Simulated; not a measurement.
**LiGaSi2O6 (C2/c): the host for defect calculations**

Aim: the runs on the perfect crystal LiGaSi2O6 (C2/c) that a defect calculation needs first.

Method: plane-wave PAW DFT, PBEsol; relaxation of the host's cell and atoms; PAW set soft_1, in the first sound run; inputs show where later runs differ.

## (1) The starting structure

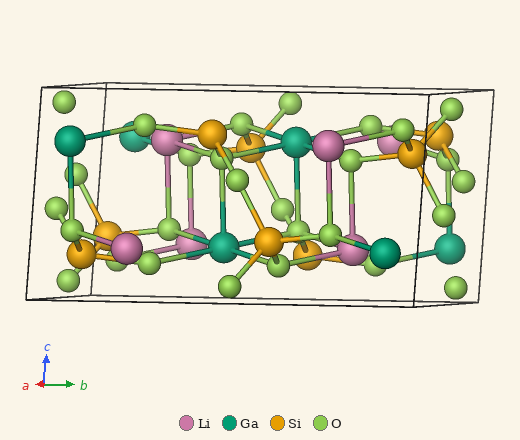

The cell as given, slightly off an axis (lithium pink, gallium teal, silicon orange, oxygen green). This picture shows the conventional cell, with its axes. Bonds to atoms that aren't drawn are left out. Some periodic images of atoms are drawn too.

## (2) Host cell relaxation

Lattice and positions are set free, within the symmetry that the program keeps.

Input file cell/input.yaml:

```yaml
crystal:
  lattice:
    - [4.8005, -4.4195, 0.0]
    - [4.8005, 4.4195, 0.0]
    - [-1.8037821, 0.0, 4.7735709]
  atoms:
    - { symbol: Li, position: [0.75, 0.25, 0.75] }
    - { symbol: Li, position: [0.25, 0.75, 0.25] }
    - { symbol: Ga, position: [0.08333, 0.91667, 0.75] }
    - { symbol: Ga, position: [0.91667, 0.08333, 0.25] }
    - { symbol: Si, position: [0.22467, 0.39133, 0.7886] }
    - { symbol: Si, position: [0.60867, 0.77533, 0.7114] }
    - { symbol: Si, position: [0.77533, 0.60867, 0.2114] }
    - { symbol: Si, position: [0.39133, 0.22467, 0.2886] }
    - { symbol: O, position: [0.05067, 0.21733, 0.6726] }
    - { symbol: O, position: [0.78267, 0.94933, 0.8274] }
    - { symbol: O, position: [0.94933, 0.78267, 0.3274] }
    - { symbol: O, position: [0.21733, 0.05067, 0.1726] }
    - { symbol: O, position: [0.116, 0.616, 0.8274] }
    - { symbol: O, position: [0.384, 0.884, 0.6726] }
    - { symbol: O, position: [0.884, 0.384, 0.1726] }
    - { symbol: O, position: [0.616, 0.116, 0.3274] }
    - { symbol: O, position: [0.3659, 0.3661, 0.5771] }
    - { symbol: O, position: [0.6339, 0.6341, 0.9229] }
    - { symbol: O, position: [0.6341, 0.6339, 0.4229] }
    - { symbol: O, position: [0.3661, 0.3659, 0.0771] }
basis:
  ecutwfc: 420
  xc_grid: 2
hamiltonian:
  xc: pbesol
  pseudopotentials: { kind: paw, paw: { folder: soft_1 }, xc_functional: pbe }
kpoints:
  mp_grid: { grid: [5, 5, 6] }
scf:
  occupations: { method: fixed }
  max_iter: 100
relax:
  f_tol: 0.005
  max_steps: 60
  cell: {}
output:
  forces: true
  stress: true
checkpoint:
  write: "../cell.run"
  compress: false
  write_wavefunctions: false
  write_every: 100000
```

Started as:

```console
$ dft run input.yaml --threads 4 --pin off --max-ram 7536MiB --backend cpu --events-out ev --progress --plain --runs-dir out
```

Numbers of over 12 decimals in the logs are rounded to 6 here.

What it wrote:

```text
[... repeated set-up lines and file paths are left out, and long positions are rounded to six places ...]
Engine: dft, aarch64-unknown-linux-gnu
Pseudopotentials: kind: paw
Pseudopotential: Li, paw, valence charge 3, recommended cutoff 420 eV (normal), soft_1/Li.paw
Pseudopotential: Ga, paw, valence charge 13, recommended cutoff 420 eV (normal), soft_1/Ga.paw
Pseudopotential: Si, paw, valence charge 4, recommended cutoff 420 eV (normal), soft_1/Si.paw
Pseudopotential: O, paw, valence charge 6, recommended cutoff 420 eV (normal), soft_1/O.paw
Functional definition: PBEsol
  exchange = pbesol_x
  correlation = pbesol_c
Crystal: 20 atoms, lattice volume = 202.550 Å³
Basis set: ecut = 420 eV, 3935 PW (Γ), exchange–correlation on 90×90×72 points (8 copies of the dense FFT grid, shifted against one another)
Bands: 80, of which v1, the nominal top of the filled ones, is band 60 counted from 1 (59 counted from 0)
Symmetry: 4 space group operations
Space group: C2/c (ITA 15), of the structure as read, at distance tolerance 5.9e-5 Å
k-points: 48 of 150
Non-local potential: Li, projectors of the file, l = 0: 3, l = 1: 2, l = 2: 1
Non-local potential: Ga, projectors of the file, l = 0: 2, l = 1: 2, l = 2: 3, l = 3: 1
Non-local potential: Si, projectors of the file, l = 0: 2, l = 1: 2, l = 2: 1
Non-local potential: O, projectors of the file, l = 0: 2, l = 1: 2, l = 2: 1
PAW form: soft (Blöchl's): semilocal exchange-correlation on the pseudo side does not see the compensation charge
PAW frozen core: Ga, regenerated for the run's functional, and the local potential with it (the file was generated under x = pbe(κ = 0.804, μ = 0.219515), c = pbe(β = 0.066725))
PAW frozen core: Si, regenerated for the run's functional, and the local potential with it (the file was generated under x = pbe(κ = 0.804, μ = 0.219515), c = pbe(β = 0.066725))
PAW frozen core: O, regenerated for the run's functional, and the local potential with it (the file was generated under x = pbe(κ = 0.804, μ = 0.219515), c = pbe(β = 0.066725))
PAW one-centre angular grid: Li, 110 points (default); XC on 64 Gauss nodes
PAW one-centre angular grid: Ga, 590 points (default); XC on 64 Gauss nodes
PAW one-centre angular grid: Si, 110 points (default); XC on 64 Gauss nodes
PAW one-centre angular grid: O, 110 points (default); XC on 64 Gauss nodes
Initial density: superposition of atomic densities (chi_scale 0.1, normalization cell, long waves kept (reshape's long-wave potential 0.57 eV rms))
Initial wavefunctions: pseudopotential atomic-orbital guess
Functional: x = pbesol(κ = 0.804, μ = 0.123457), c = pbesol(β = 0.046)
SCF iter   1: F=—  HF=-17133.724226 eV  |F-HF|=—  |Δ(HF+E_count)|=         —  Δρ=1.29e-1  dr2=2.47e1  ethr=3.10e-3  ⟨swp⟩=4.9  Hψ=13414  notcnv=0  defer=864
preconditioner: auto → Resta (q_TF=auto, 2.500 Å⁻¹)  ε∞=3.2  [insulator: Δε(μ)=3.231 eV  Ē_g=18.906 eV  n_scr=50 (ndim 8)  ℏωp=28.1 eV  f_vac=0.000  ε∞_Penn≈3.2]
SCF iter   2: F=—  HF=-17126.648604 eV  |F-HF|=—  |Δ(HF+E_count)|=    7.08e0  Δρ=5.05e-2  dr2=3.44e0  ethr=3.10e-3  ⟨swp⟩=3.0  Hψ=7319  notcnv=0  defer=864
SCF iter   3: F=—  HF=-17125.548853 eV  |F-HF|=—  |Δ(HF+E_count)|=    1.10e0  Δρ=1.88e-2  dr2=6.57e-1  ethr=2.87e-3  ⟨swp⟩=3.0  Hψ=5421  notcnv=0  defer=480
automatic band count: iteration 3 solves 72 bands in place of 80: the levels show a gap, and the empty bands left out lie too high to hold charge; the band table lists the bands solved (type scf.n_extra_bands for more)
SCF iter   4: F=—  HF=-17125.397270 eV  |F-HF|=—  |Δ(HF+E_count)|=   1.52e-1  Δρ=5.15e-3  dr2=4.05e-2  ethr=5.47e-4  ⟨swp⟩=2.6  Hψ=6222  notcnv=0  defer=480
SCF iter   5: F=—  HF=-17125.408756 eV  |F-HF|=—  |Δ(HF+E_count)|=   1.15e-2  Δρ=3.19e-3  dr2=1.64e-2  ethr=3.38e-5  ⟨swp⟩=2.9  Hψ=6249  notcnv=0  defer=480
SCF iter   6: F=—  HF=-17125.408132 eV  |F-HF|=—  |Δ(HF+E_count)|=   6.24e-4  Δρ=4.18e-4  dr2=2.96e-4  ethr=1.37e-5  ⟨swp⟩=2.7  Hψ=5532  notcnv=0  defer=480
SCF iter   7: F=—  HF=-17125.408463 eV  |F-HF|=—  |Δ(HF+E_count)|=   3.31e-4  Δρ=2.63e-4  dr2=1.06e-4  ethr=2.47e-7  ⟨swp⟩=2.0  Hψ=5911  notcnv=0  defer=480
SCF iter   8: F=—  HF=-17125.408494 eV  |F-HF|=—  |Δ(HF+E_count)|=   3.06e-5  Δρ=1.60e-4  dr2=3.48e-5  ethr=8.84e-8  ⟨swp⟩=2.0  Hψ=5916  notcnv=0  defer=479
SCF iter   9: F=—  HF=-17125.408643 eV  |F-HF|=—  |Δ(HF+E_count)|=   1.49e-4  Δρ=4.13e-5  dr2=2.73e-6  ethr=2.90e-8  ⟨swp⟩=2.0  Hψ=4892  notcnv=0  defer=454
SCF iter  10: F=—  HF=-17125.408644 eV  |F-HF|=—  |Δ(HF+E_count)|=   9.42e-7  Δρ=1.26e-5  dr2=2.41e-7  ethr=2.28e-9  ⟨swp⟩=2.0  Hψ=5641  notcnv=0  defer=457
SCF iter  11: F=-17125.408644 eV  HF=-17125.408644 eV  |F-HF|=5.61e-9  |Δ(HF+E_count)|=   3.47e-8  Δρ=3.52e-6  dr2=2.50e-8  ethr=8.33e-11  ⟨swp⟩=4.9  Hψ=13191  notcnv=0
SCF 1 converged in 11 iterations: F = -17125.408644 eV  dr2 = 2.50e-8
  greatest PAW one-centre occupation: 1.000 electrons in one spin orbital (limit 2), on the Li atom at site 1 (counted from 0), in its partial waves of l = 0
relax step   1: F+E_penalty+E_count = -17125.40864378 eV  Δ(F+E_penalty+E_count) = +0.000e0 eV  max|allowed force component| = 5.184e0 eV/Å  Δτ_max = 0.0000 Å  P = +13.162 GPa  Ω = 202.550 Å³  (11 SCF iters, dr2 threshold 1.00e-7 eV, accepted)
[... the SCF cycles and remarks between the steps are left out from here to the last step ...]
relax step   2: F+E_penalty+E_count = -17127.96297551 eV  Δ(F+E_penalty+E_count) = -2.554e0 eV  max|allowed force component| = 1.966e0 eV/Å  Δτ_max = 0.1485 Å  P = +7.808 GPa  Ω = 200.578 Å³  energy of the carried Pulay correction = +5.733e-3 eV  (8 SCF iters, dr2 threshold 2.00e-6 eV, accepted)
relax step   3: F+E_penalty+E_count = -17128.76566233 eV  Δ(F+E_penalty+E_count) = -8.027e-1 eV  max|allowed force component| = 4.303e-1 eV/Å  Δτ_max = 0.1015 Å  P = +2.428 GPa  Ω = 201.492 Å³  energy of the carried Pulay correction = +3.071e-3 eV  (7 SCF iters, dr2 threshold 2.00e-6 eV, accepted)
relax step   4: F+E_penalty+E_count = -17128.80997126 eV  Δ(F+E_penalty+E_count) = -4.431e-2 eV  max|allowed force component| = 1.717e-1 eV/Å  Δτ_max = 0.0262 Å  P = -0.491 GPa  Ω = 205.167 Å³  energy of the carried Pulay correction = -7.521e-3 eV  (7 SCF iters, dr2 threshold 2.00e-6 eV, accepted)
relax step   5: F+E_penalty+E_count = -17128.81886366 eV  Δ(F+E_penalty+E_count) = -8.892e-3 eV  max|allowed force component| = 1.020e-1 eV/Å  Δτ_max = 0.0061 Å  P = -0.221 GPa  Ω = 204.703 Å³  energy of the carried Pulay correction = -6.196e-3 eV  (5 SCF iters, dr2 threshold 1.84e-6 eV, accepted)
[...]
relax step   8: F+E_penalty+E_count = -17128.82496558 eV  Δ(F+E_penalty+E_count) = -6.037e-5 eV  max|allowed force component| = 2.406e-2 eV/Å  Δτ_max = 0.0028 Å  P = -0.005 GPa  Ω = 204.266 Å³  energy of the carried Pulay correction = -4.943e-3 eV  (5 SCF iters, dr2 threshold 5.00e-8 eV, accepted)
relax step   9: F+E_penalty+E_count = -17128.82506008 eV  Δ(F+E_penalty+E_count) = -9.450e-5 eV  max|allowed force component| = 5.965e-3 eV/Å  Δτ_max = 0.0115 Å  P = -0.004 GPa  Ω = 204.326 Å³  energy of the carried Pulay correction = -5.115e-3 eV  (7 SCF iters, dr2 threshold 3.62e-8 eV, accepted)
relax step  10: F+E_penalty+E_count = -17128.82525645 eV  Δ(F+E_penalty+E_count) = -1.964e-4 eV  max|allowed force component| = 2.705e-3 eV/Å  Δτ_max = 0.0071 Å  P = +0.010 GPa  Ω = 204.281 Å³  energy of the carried Pulay correction = -4.985e-3 eV  (7 SCF iters, dr2 threshold 2.22e-9 eV, accepted)
relax step  11: F+E_penalty+E_count = -17128.83933860 eV  Δ(F+E_penalty+E_count) = -1.408e-2 eV  max|allowed force component| = 2.791e-3 eV/Å  Δτ_max = 0.0000 Å  P = +0.115 GPa  Ω = 204.281 Å³  stress off target by 3.76e-1 GPa  SCF on the basis re-selected at this cell (its energy is not comparable with the rows above)  (6 SCF iters)
relax step  12: F+E_penalty+E_count = -17128.83919297 eV  Δ(F+E_penalty+E_count) = +1.456e-4 eV  max|allowed force component| = 1.598e-2 eV/Å  Δτ_max = 0.0045 Å  P = -0.056 GPa  Ω = 204.454 Å³  energy of the carried Pulay correction = -4.699e-4 eV  (6 SCF iters, dr2 threshold 3.53e-7 eV, accepted)
relax step  13: F+E_penalty+E_count = -17128.83944417 eV  Δ(F+E_penalty+E_count) = -2.512e-4 eV  max|allowed force component| = 8.747e-3 eV/Å  Δτ_max = 0.0024 Å  P = -0.029 GPa  Ω = 204.408 Å³  energy of the carried Pulay correction = -3.439e-4 eV  (6 SCF iters, dr2 threshold 4.30e-8 eV, accepted)
relax step  14: F+E_penalty+E_count = -17128.83956428 eV  Δ(F+E_penalty+E_count) = -1.201e-4 eV  max|allowed force component| = 1.692e-3 eV/Å  Δτ_max = 0.0005 Å  P = +0.003 GPa  Ω = 204.372 Å³  energy of the carried Pulay correction = -2.410e-4 eV  (6 SCF iters, dr2 threshold 4.78e-9 eV, accepted)
iter 1 solved again at ethr=4.52e-7 eV; its pass at ethr=3.10e-3 eV (dr2=5.43e-4 eV) is discarded
SCF iter   1: F=—  HF=-17128.839827 eV  |F-HF|=—  |Δ(HF+E_count)|=         —  Δρ=5.24e-5  dr2=1.56e-7  ethr=4.52e-7  ⟨swp⟩=3.0  Hψ=22284  notcnv=0  defer=864
eigensolver tolerance schedule: the retry pair's looser diagonalisation over-reported the residual by 3486.98 of it (diagonalisation noise at 1.04 of the residual, at the tolerance the schedule requests for it); [...]
SCF iter   2: F=—  HF=-17128.839844 eV  |F-HF|=—  |Δ(HF+E_count)|=   1.70e-5  Δρ=2.66e-5  dr2=4.41e-8  ethr=1.30e-10  ⟨swp⟩=3.0  Hψ=7665  notcnv=0  defer=863
SCF iter   3: F=—  HF=-17128.839854 eV  |F-HF|=—  |Δ(HF+E_count)|=   9.72e-6  Δρ=4.49e-6  dr2=1.70e-8  ethr=3.68e-11  ⟨swp⟩=2.0  Hψ=5913  notcnv=0  defer=863
SCF iter   4: F=—  HF=-17128.839854 eV  |F-HF|=—  |Δ(HF+E_count)|=   1.03e-7  Δρ=8.58e-7  dr2=9.03e-10  ethr=1.41e-11  ⟨swp⟩=2.0  Hψ=5114  notcnv=0  defer=863
SCF iter   5: F=-17128.839854 eV  HF=-17128.839854 eV  |F-HF|=1.82e-11  |Δ(HF+E_count)|=  5.02e-10  Δρ=1.99e-7  dr2=5.06e-11  ethr=1.00e-12  ⟨swp⟩=5.0  Hψ=13568  notcnv=0
SCF 15 converged in 5 iterations: F = -17128.839854 eV  dr2 = 5.06e-11
relax step  15: F+E_penalty+E_count = -17128.83985375 eV  Δ(F+E_penalty+E_count) = -2.895e-4 eV  max|allowed force component| = 1.742e-3 eV/Å  Δτ_max = 0.0000 Å  P = +0.003 GPa  Ω = 204.372 Å³  stress off target by 1.10e-2 GPa  SCF on the basis re-selected at this cell (its energy is not comparable with the rows above)  (5 SCF iters)
basis re-selected at this cell: Δ(F+E_penalty+E_count) = -2.895e-4 eV, ΔP = +0.000 GPa vs the last step (what re-selecting the basis moved, of the pressure what is left beyond the Pulay correction that the steps carried, after the strain that the cell walked [...]
SCF converged after 5 iterations
Free energy (F): -17128.839854 eV
Harris-Foulkes:  -17128.839854 eV  (|F-HF|=1.82e-11)
Internal energy: -17128.839854 eV  (E = F + TS)
E sigma→0 (E₀):  -17128.839854 eV
Fermi energy:    5.249332 eV
--- Per-component energies (eV) ---
  E_band       = -417.181289
  E_kinetic    = 2484.986852
  E_local      = -8565.676459  (includes V_loc(G=0)·N_el)
  E_nonlocal   = 512.481329
  E_hartree    = 3998.945789
  E_xc         = -1220.520984
  E_vxc        = -1422.757450  (∫ρ·V_xc dr)
  E_paw        = -7855.738950  (= ΣΔE_a)
  E_vpaw       = -1424.117326  (= ΣTr[D̂ρ^β])
  E_aug_tail   = 0.009853  (compensation charges beyond the density's cutoff)
  E_ewald      = -6485.602939
  E_core_change = 2.275656  (= ΣΔE_core)
  E_smearing   = -0.000000  (= −TS)
  E_closure    = 0.000000  (closes the sum)
  Σ components = -17128.839854   (vs F -17128.839854, Δ=0.00e0)
--- Forces (eV/Å), atoms counted from 1 ---
  atom   1  Li    -0.00000000     0.00053246     0.00000000
  atom   2  Li     0.00000000    -0.00053246    -0.00000000
  atom   3  Ga    -0.00000000    -0.00010896     0.00000000
  atom   4  Ga     0.00000000     0.00010896    -0.00000000
  atom   5  Si    -0.00017475    -0.00095026     0.00089416
  atom   6  Si     0.00017475    -0.00095026    -0.00089416
  atom   7  Si     0.00017475     0.00095026    -0.00089416
  atom   8  Si    -0.00017475     0.00095026     0.00089416
  atom   9  O      0.00058949    -0.00004574    -0.00036887
  atom  10  O     -0.00058949    -0.00004574     0.00036887
  atom  11  O     -0.00058949     0.00004574     0.00036887
  atom  12  O      0.00058949     0.00004574    -0.00036887
  atom  13  O      0.00025822     0.00174179    -0.00040629
  atom  14  O     -0.00025822     0.00174179     0.00040629
  atom  15  O     -0.00025822    -0.00174179     0.00040629
  atom  16  O      0.00025822    -0.00174179    -0.00040629
  atom  17  O     -0.00032682     0.00039005    -0.00029302
  atom  18  O      0.00032682     0.00039005     0.00029302
  atom  19  O      0.00032682    -0.00039005     0.00029302
  atom  20  O     -0.00032682    -0.00039005    -0.00029302
  max |Σ_I F_I| component: 8.67e-19 eV/Å
--- Stress (GPa, compression-positive) ---
       -0.002205       0.000000      -0.002225
        0.000000       0.000381      -0.000000
       -0.002223      -0.000000       0.010622
  P = ⅓ Tr σ = 0.0029 GPa (0.029 kbar)
--- Relaxed structure (13 steps of the walk, 13 accepted, 2 SCFs on fresh bases) ---
  F+E_penalty+E_count = -17128.83985375 eV   max|allowed force component| = 1.742e-3 eV/Å   (the final SCF, on the basis selected at the relaxed cell)
  cell:  # Å, volume = 204.3720 Å³
    - [4.789595, -4.302518, -0.017363]
    - [4.789595, 4.302518, -0.017363]
    - [-1.816951, 0.0, 4.965310]
  atoms:
    - { symbol: Li, position: [0.742540, 0.257460, 0.750000] }
    - { symbol: Li, position: [0.257460, 0.742540, 0.250000] }
    - { symbol: Ga, position: [0.098873, 0.901127, 0.750000] }
    - { symbol: Ga, position: [0.901127, 0.098873, 0.250000] }
    - { symbol: Si, position: [0.205845, 0.388593, 0.760713] }
    - { symbol: Si, position: [0.611407, 0.794155, 0.739287] }
    - { symbol: Si, position: [0.794155, 0.611407, 0.239287] }
    - { symbol: Si, position: [0.388593, 0.205845, 0.260713] }
    - { symbol: O, position: [0.028866, 0.197666, 0.644266] }
    - { symbol: O, position: [0.802334, 0.971134, 0.855734] }
    - { symbol: O, position: [0.971134, 0.802334, 0.355734] }
    - { symbol: O, position: [0.197666, 0.028866, 0.144266] }
    - { symbol: O, position: [0.104158, 0.629122, 0.831333] }
    - { symbol: O, position: [0.370878, 0.895842, 0.668667] }
    - { symbol: O, position: [0.895842, 0.370878, 0.168667] }
    - { symbol: O, position: [0.629122, 0.104158, 0.331333] }
    - { symbol: O, position: [0.353320, 0.362435, 0.544951] }
    - { symbol: O, position: [0.637565, 0.646680, 0.955049] }
    - { symbol: O, position: [0.646680, 0.637565, 0.455049] }
    - { symbol: O, position: [0.362435, 0.353320, 0.044951] }
```

Wall time 2.6 min (4 threads of Arm Neoverse V1, shared host); peak memory 1 GiB; 10 min of CPU time.

Relaxation path:

| step | energy less that of the first step (eV) | largest force component (eV/Å) | pressure (GPa) | volume (Å³) |
| --- | --- | --- | --- | --- |
| 1 | 0.0000 | 5.1837 | 13.16 | 202.55 |
| 2 | -2.5543 | 1.9661 | 7.81 | 200.58 |
| 3 | -3.3570 | 0.4303 | 2.43 | 201.49 |
| 4 | -3.4013 | 0.1717 | -0.49 | 205.17 |
| 5 | -3.4102 | 0.1020 | -0.22 | 204.70 |
| 6 | -3.4148 | 0.0720 | -0.14 | 204.40 |
| 7 | -3.4163 | 0.0283 | -0.01 | 204.24 |
| 8 | -3.4163 | 0.0241 | 0.00 | 204.27 |
| 9 | -3.4164 | 0.0060 | 0.00 | 204.33 |
| 10 | -3.4166 | 0.0027 | 0.01 | 204.28 |
| 11 | -3.4307 | 0.0028 | 0.11 | 204.28 |
| 12 | -3.4305 | 0.0160 | -0.06 | 204.45 |
| 13 | -3.4308 | 0.0087 | -0.03 | 204.41 |
| 14 | -3.4309 | 0.0017 | 0.00 | 204.37 |
| 15* | -3.4312 | 0.0017 | 0.00 | 204.37 |

Relaxation steps marked * repeat the geometry before them on a plane-wave basis chosen anew for their cell, so energy and pressure can jump there. The log counts 2 steps on a newly chosen plane-wave basis, not all of them marked here; energy and pressure can jump at such steps.

Forces are held to the 4 operations that the run works with; a distortion that breaks them can't arise in this run.

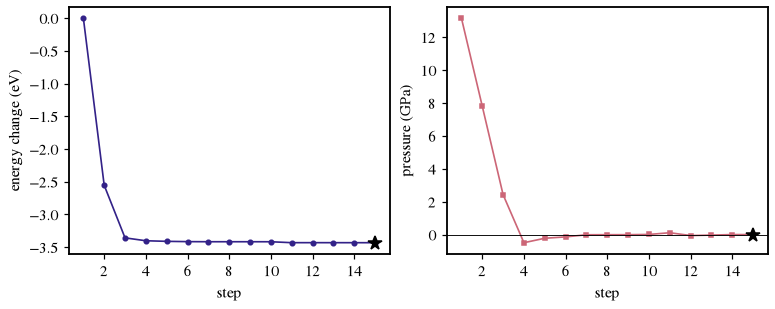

Energy and pressure along the relaxation. Stars mark steps on a basis chosen anew.

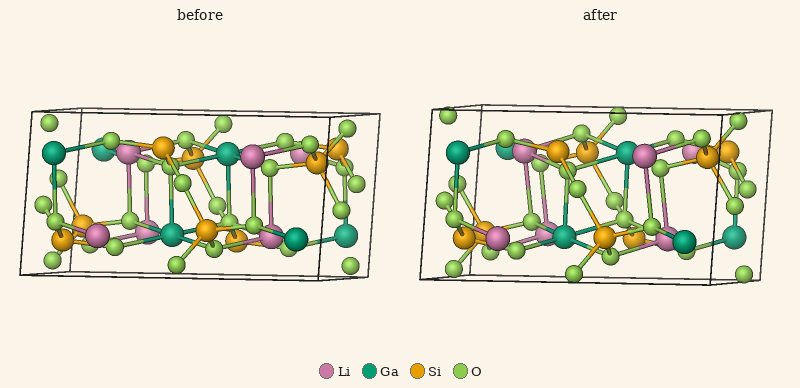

Before and after, at one scale. Bonds to atoms that aren't drawn are left out.

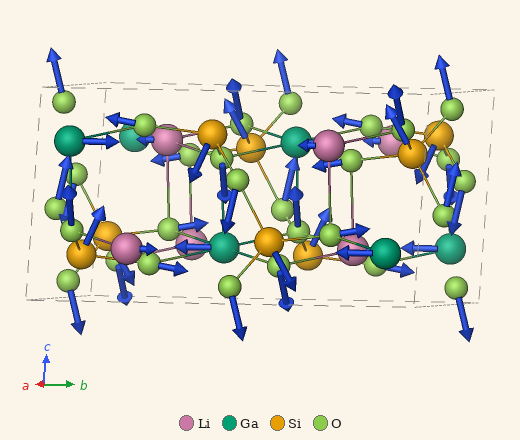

Displacements in the relaxation, exaggerated, measured against the changing cell; the longest in the cell stands for 0.20 Å. Bonds to atoms that aren't drawn are left out. Some periodic images of atoms are drawn too.

| cell as run | before | after | change |
| --- | --- | --- | --- |
| a (Å) | 6.525 | 6.438 | -1.3 % |
| b (Å) | 6.525 | 6.438 | -1.3 % |
| c (Å) | 5.103 | 5.287 | +3.6 % |
| α (°) | 105.07 | 104.96 | -0.1 % |
| β (°) | 105.07 | 104.96 | -0.1 % |
| γ (°) | 85.27 | 83.87 | -1.6 % |
| volume (Å³/atom) | 10.13 | 10.22 | +0.9 % |

The atoms that moved most (Å, as changes of fractional coordinates times the final cell):

| atom | dx | dy | dz | length |
| --- | --- | --- | --- | --- |
| O11 | 0.147 | -0.009 | 0.140 | 0.203 |
| O9 | -0.147 | 0.009 | -0.140 | 0.203 |
| O10 | 0.147 | 0.009 | 0.140 | 0.203 |
| O12 | -0.147 | -0.009 | -0.140 | 0.203 |
| O18 | 0.019 | 0.038 | 0.159 | 0.165 |
| O20 | -0.019 | -0.038 | -0.159 | 0.165 |
| O19 | 0.019 | -0.038 | 0.159 | 0.165 |
| O17 | -0.019 | 0.038 | -0.159 | 0.165 |

This step gave:

- pressure: 0.002933 GPa

The relaxation ends with a largest force component of 0.0017 eV/Å and a pressure of 0.00 GPa.

(Part 1 of 4 ends here.)

[Logs are printed without paths, hosts, clocks, repeated set-up lines and the standing remarks that a program may print on its own settings, such as how far it seeks lower states.]

[Hosts, paths, dates, database ids (printed as entryN), source tags and the programs' standing remarks are cut or masked in the printed files.]

[Runs of the host that timed out are not shown.]

[For some hosts the program warned that the k-mesh of the response run may be too coarse for force constants and the static dielectric constant; such warnings are not always shown.]
